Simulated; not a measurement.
## MoS₂: single-point calculation

- system: MoS₂ (slab, 6 atoms in the cell)
- method: DFT PBE+D3(BJ), scalar-relativistic, plane waves, PAW, PAW set soft_1, no spin polarisation

The structure derives from an entry of the Crystallography Open Database. Figures and captions count atoms from 1; the log counts them from 0 in places.

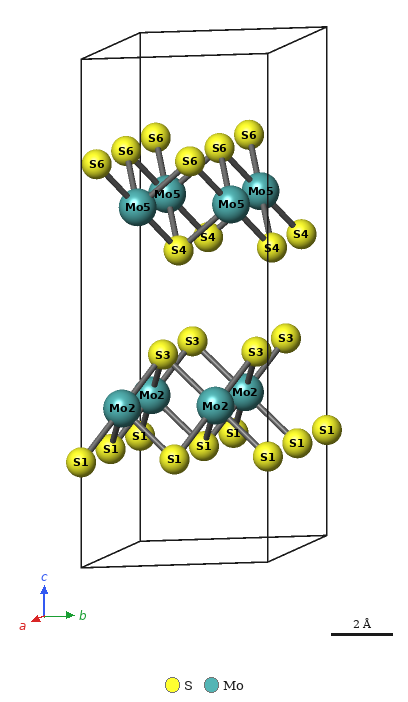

Fig. 1: The input geometry (ball-and-stick view of the 2 × 2 repeat of the cell, with the vacuum cut short, seen slightly off an axis; atoms are numbered from 1 in the order of the input).

### Input file
```yaml
crystal:
  lattice:
    - [3.1346592678, 0.0, 0.0]
    - [-1.5673296339, 2.7146945582, 0.0]
    - [0.0, 0.0, 23.9375766341]
  atoms:
    - { symbol: S, position: [0.0, 0.0, 0.1879889543] }
    - { symbol: Mo, position: [0.6666666667, 0.3333333333, 0.2552219154] }
    - { symbol: S, position: [0.3333333333, 0.6666666667, 0.3224548765] }
    - { symbol: S, position: [0.3333333333, 0.8333333333, 0.4661619882] }
    - { symbol: Mo, position: [-0.3333333333, 0.5, 0.5333949493] }
    - { symbol: S, position: [0.0, 0.1666666667, 0.6006279104] }
basis:
  ecutwfc: 420
kpoints:
  mp_grid: { grid: [12, 12, 1] }
hamiltonian:
  xc: pbe
  pseudopotentials: { kind: paw, paw: { folder: soft_1 } }
  dispersion: d3bj
scf:
  occupations: { method: gaussian, width: 0.1 }
output:
  forces: true
  eigenvalues: true
efield:
  axis: 3
  dipole_correction: true
  ramp_width: 0.04
```

Run on 1 thread of Intel Xeon @ 2.50GHz (Skylake/Cascade Lake), 32 GiB of memory available, shared host.

Launch command:
```bash
dft run input.yaml --threads 1 --pin off --max-ram 3072MiB --backend cpu --events-out ev --progress --plain --runs-dir out
```

### What the program printed
```
Engine: dft, x86_64-unknown-linux-gnu
Pseudopotentials: kind: paw
Pseudopotential: S, paw, valence charge 6, recommended cutoff 420 eV (normal), [file]
Pseudopotential: Mo, paw, valence charge 14, recommended cutoff 420 eV (normal), [file]
Functional definition: PBE
  parameter kappa = 0.804
  parameter beta = 0.06672455060314922
  exchange = pbe_x(kappa = kappa, mu = beta*pi^2/3)
  correlation = pbe_c(beta = beta)
Crystal: 6 atoms, lattice volume = 203.700 Å³
Basis set: ecut = 420 eV, 3957 PW (Γ), exchange–correlation on 48×48×324 points (8 copies of the dense FFT grid, shifted against one another)
Bands: 32, of which v1, the nominal top of the filled ones, is band 26 counted from 1 (25 counted from 0)
Symmetry: 1 space group operations
k-points: 74 of 144 (time reversal used)
Non-local potential: S, projectors of the file, l = 0: 2, l = 1: 2, l = 2: 1
Non-local potential: Mo, projectors of the file, l = 0: 3, l = 1: 2, l = 2: 2, l = 3: 1
PAW form: soft (Blöchl's): semilocal exchange-correlation on the pseudo side does not see the compensation charge
PAW one-centre angular grid: S, 110 points (default); XC on 64 Gauss nodes
PAW one-centre angular grid: Mo, 590 points (default); XC on 64 Gauss nodes
Initial density: superposition of atomic densities (neutral atoms: chi_scale 0, normalization atom)
Initial wavefunctions: pseudopotential atomic-orbital guess
Functional: x = pbe(κ = 0.804, μ = 0.2195149727645171), c = pbe(β = 0.06672455060314922)
SCF iter   1: F=—  HF=-13529.199716 eV  |F-HF|=—  |Δ(HF+E_count)|=         —  Δρ=6.59e-2  dr2=1.50e1  ethr=3.10e-3  p=0.000 e·Å  D=4.11e-7 V/Å  ΔV_dip=-0.00 eV  dr2_dipole=1.52e-7  V_vac-E_F(+/−)=5.44/5.44 eV  ⟨swp⟩=10.1  Hψ=14399  notcnv=0
efield: sawtooth ramp at fractional position 0.8743 (placed from the atoms, in the widest stretch of the axis that holds none; the zero of the levels goes with the place), width 0.0400; the density the first Hamiltonian is built on has a dipole p = 0.000 e·Å; the dipole correction subtracts the counter field D = 4.11e-7 V/Å, which shifts the + side's vacuum level by -0.00 eV against the − side's; the planar-averaged density in the ramp window peaks in size at 9.1e-7 e/Å³
preconditioner: auto → LDOS  [metal: Δε(μ)=0.063 eV  Ē_g=8.292 eV  σ=0.100 eV  W_gap=0.32  n_scr=16 (ndim 8)  ℏωp=15.6 eV  f_vac=0.444  D(μ)=3.22/eV (n_scr^D=12)  β→1.0]
SCF iter   2: F=—  HF=-13526.874381 eV  |F-HF|=—  |Δ(HF+E_count)|=    2.33e0  Δρ=3.84e-2  dr2=3.14e0  ethr=3.10e-3  p=-0.001 e·Å  D=-5.97e-4 V/Å  ΔV_dip=0.01 eV  dr2_dipole=2.55e-5  V_vac-E_F(+/−)=4.74/4.73 eV  ⟨swp⟩=3.6  Hψ=6659  notcnv=0  defer=86
SCF iter   3: F=—  HF=-13526.195204 eV  |F-HF|=—  |Δ(HF+E_count)|=   6.79e-1  Δρ=9.67e-3  dr2=2.58e-1  ethr=3.10e-3  p=0.000 e·Å  D=9.09e-5 V/Å  ΔV_dip=-0.00 eV  dr2_dipole=7.46e-5  V_vac-E_F(+/−)=5.19/5.19 eV  ⟨swp⟩=3.0  Hψ=5504  notcnv=0  defer=72
SCF iter   4: F=—  HF=-13526.131801 eV  |F-HF|=—  |Δ(HF+E_count)|=   6.34e-2  Δρ=1.27e-3  dr2=2.96e-3  ethr=4.96e-4  p=-0.000 e·Å  D=-1.68e-4 V/Å  ΔV_dip=0.00 eV  dr2_dipole=3.70e-5  V_vac-E_F(+/−)=5.12/5.12 eV  ⟨swp⟩=2.7  Hψ=5196  notcnv=0  defer=72
SCF iter   5: F=—  HF=-13526.132784 eV  |F-HF|=—  |Δ(HF+E_count)|=   9.82e-4  Δρ=2.27e-4  dr2=7.70e-5  ethr=5.69e-6  p=0.000 e·Å  D=6.64e-5 V/Å  ΔV_dip=-0.00 eV  dr2_dipole=4.15e-6  V_vac-E_F(+/−)=5.10/5.10 eV  ⟨swp⟩=2.2  Hψ=4185  notcnv=0  defer=72
SCF iter   6: F=—  HF=-13526.132766 eV  |F-HF|=—  |Δ(HF+E_count)|=   1.82e-5  Δρ=6.55e-5  dr2=1.13e-5  ethr=1.48e-7  p=-0.000 e·Å  D=-6.11e-5 V/Å  ΔV_dip=0.00 eV  dr2_dipole=7.16e-8  V_vac-E_F(+/−)=5.10/5.10 eV  ⟨swp⟩=2.9  Hψ=5386  notcnv=0  defer=72
SCF iter   7: F=—  HF=-13526.132765 eV  |F-HF|=—  |Δ(HF+E_count)|=   6.12e-7  Δρ=1.60e-5  dr2=6.08e-7  ethr=2.17e-8  p=0.000 e·Å  D=1.12e-5 V/Å  ΔV_dip=-0.00 eV  dr2_dipole=4.18e-9  V_vac-E_F(+/−)=5.10/5.10 eV  ⟨swp⟩=2.3  Hψ=4336  notcnv=0  defer=72
SCF iter   8: F=-13526.132765 eV  HF=-13526.132765 eV  |F-HF|=2.60e-8  |Δ(HF+E_count)|=   1.30e-7  Δρ=3.89e-6  dr2=3.43e-8  ethr=1.92e-10  p=0.000 e·Å  D=1.34e-6 V/Å  ΔV_dip=-0.00 eV  dr2_dipole=3.51e-11  V_vac-E_F(+/−)=5.10/5.10 eV  ⟨swp⟩=12.6  Hψ=13802  notcnv=0
SCF 1 converged in 8 iterations: F = -13526.132765 eV  dr2 = 3.43e-8
  greatest PAW one-centre occupation: 0.999 electrons in one spin orbital (limit 2), on the Mo atom at site 1 (counted from 0), in its partial waves of l = 0
```

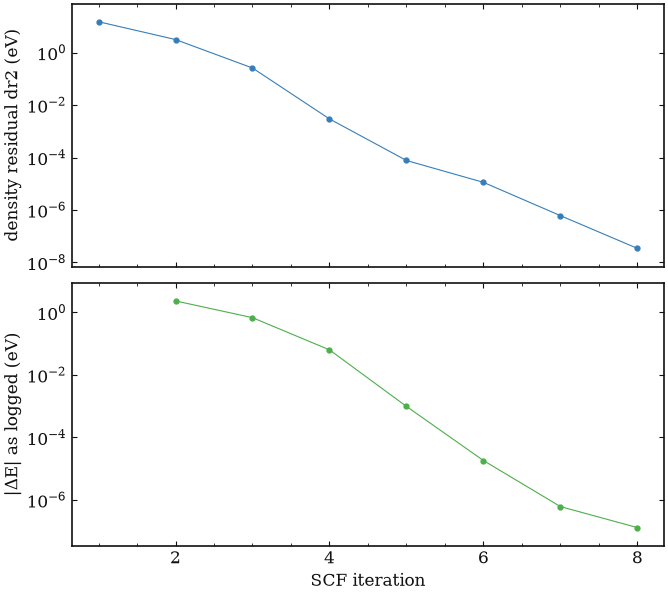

Fig. 2: Convergence of the self-consistent field: density residual dr2 and size of the energy change against the SCF iteration. The residual falls at every step.

```
SCF converged after 8 iterations
Free energy (F): -13526.132765 eV
Harris-Foulkes:  -13526.132765 eV  (|F-HF|=2.60e-8)
Internal energy: -13526.115170 eV  (E = F + TS)
E sigma→0 (E₀):  -13526.123967 eV
Entropy (-TS):   -0.017595 eV (-2.933 meV/atom)
Fermi energy:    3.425998 eV
Dipole field:    D = -0.000007 V/Å  (p = -0.000007 e·Å, saw-weighted, corrected)
Work function:   Φ+ = 5.0983 eV   Φ− = 5.0981 eV
Levels:          The Fermi level and band energies are counted from a zero that moves with the ramp; work functions are not
--- Per-component energies (eV) ---
  E_band       = -709.359453
  E_kinetic    = 1267.541273
  E_local      = -31503.924105  (includes V_loc(G=0)·N_el)
  E_nonlocal   = 434.382833
  E_hartree    = 15109.984703
  E_xc         = -707.904220
  E_vxc        = -770.138900  (∫ρ·V_xc dr)
  E_paw        = -8857.332135  (= ΣΔE_a)
  E_vpaw       = -357.189734  (= ΣTr[D̂ρ^β])
  E_aug_tail   = 0.000090  (compensation charges beyond the density's cutoff)
  E_efield     = 0.000000  (sawtooth field / dipole correction)
  E_vefield    = 0.000000  (∫n·V_field dr)
  E_ewald      = 10733.297944
  E_disp       = -2.161553  (pairwise vdW)
  E_smearing   = -0.017595  (= −TS)
  E_closure    = 0.000000  (closes the sum)
  Σ components = -13526.132765   (vs F -13526.132765, Δ=0.00e0)
--- Forces (eV/Å), atoms counted from 1 ---
  atom   1  S     -0.00104029     0.00011064     0.02417887
  atom   2  Mo     0.00646948    -0.00768025     0.03799831
  atom   3  S      0.01016580    -0.01944181    -0.00776006
  atom   4  S     -0.01175367     0.01852493     0.00773999
  atom   5  Mo    -0.00341678     0.00944310    -0.03803508
  atom   6  S     -0.00042417    -0.00095674    -0.02420025
  max |Σ_I F_I| component: 7.82e-5 eV/Å
--- Band table (eV; the first three rows and the last of 74) ---
  k-point 0: bands = ["-58.3333", "-58.3333", "-32.4154", "-32.4154", "-32.2627", "-32.2627", "-32.2623", "-32.2623", "-11.5726", "-11.5045", "-10.4741", "-10.3700", "-3.2260", "-2.9144", "-0.2639", "-0.2631", "-0.2605", "-0.2593", "-0.0587", "0.6687", "2.1087", "2.5895", "2.5896", "2.5911", "2.5915", "2.6172", "3.3790", "3.3861", "3.4059", "3.4126", "6.6405", "6.6515"]
  k-point 1: bands = ["-58.3303", "-58.3303", "-32.4097", "-32.4096", "-32.2918", "-32.2918", "-32.2691", "-32.2691", "-11.4592", "-11.3908", "-10.4306", "-10.3295", "-3.0807", "-2.7673", "-0.8841", "-0.7040", "-0.1992", "-0.1944", "0.4518", "0.9786", "1.8577", "1.9581", "2.2123", "2.2207", "2.2393", "2.5814", "3.5079", "3.6198", "3.7276", "3.7535", "6.2699", "6.3539"]
  k-point 2: bands = ["-58.3220", "-58.3220", "-32.3942", "-32.3942", "-32.3707", "-32.3706", "-32.2872", "-32.2872", "-11.1352", "-11.0663", "-10.3067", "-10.2140", "-2.6847", "-2.3698", "-1.5147", "-1.3268", "-0.0774", "-0.0705", "0.4162", "0.5271", "0.9986", "1.3913", "1.7514", "1.7639", "2.1383", "2.4181", "3.6375", "3.8547", "4.1195", "4.1473", "5.7551", "5.9604"]
  k-point 73: bands = ["-58.2880", "-58.2880", "-32.6854", "-32.6854", "-32.3607", "-32.3607", "-32.3291", "-32.3291", "-9.9109", "-9.8631", "-9.1379", "-9.0738", "-3.6505", "-3.6058", "-1.9849", "-1.8885", "-1.6324", "-1.4265", "-0.5242", "-0.5113", "0.3688", "0.7618", "1.1181", "1.3148", "1.9376", "1.9796", "4.7345", "4.7346", "5.2587", "5.3725", "6.7793", "6.8712"]
```

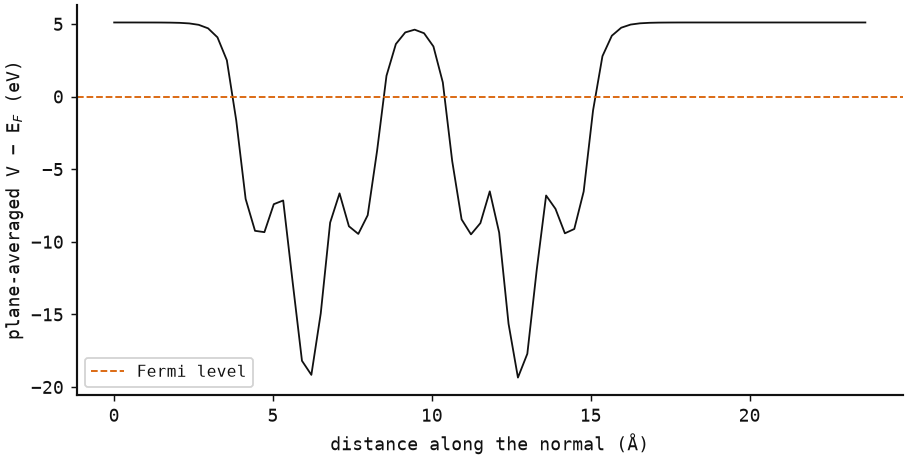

Fig. 3: Plane average of the electrostatic potential energy of an electron across the cell, from the Fermi level. The vacuum level lies 5.10 eV above the Fermi level.

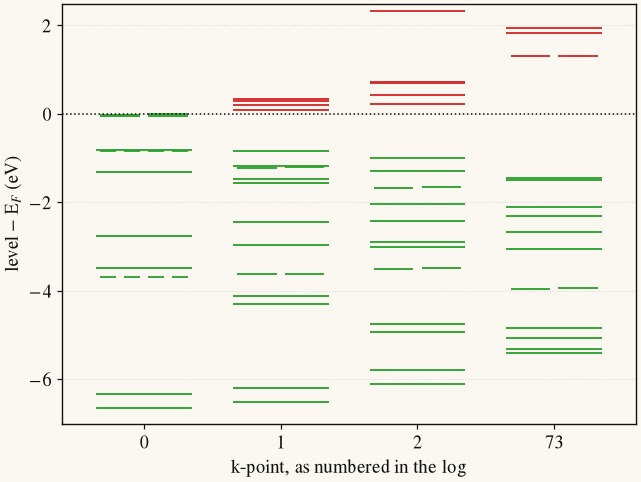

Fig. 4: Kohn–Sham levels near the Fermi level (dotted) at the few k-points that the log prints; levels within 0.02 eV of each other stand side by side. The system is metallic on the full mesh.

### Results in brief

```csv
quantity,value
outcome,converged
electrons treated,52
free energy,−13526.1328 eV
"work function, top face",5.10 eV
"work function, bottom face",5.10 eV
Fermi energy,3.426 eV
gap on the k-point mesh,none (metallic)
work function (upper face),5.10 eV
largest force (length of the vector),0.039 eV/Å
wall time,39 s
peak memory,0.67 GiB
```
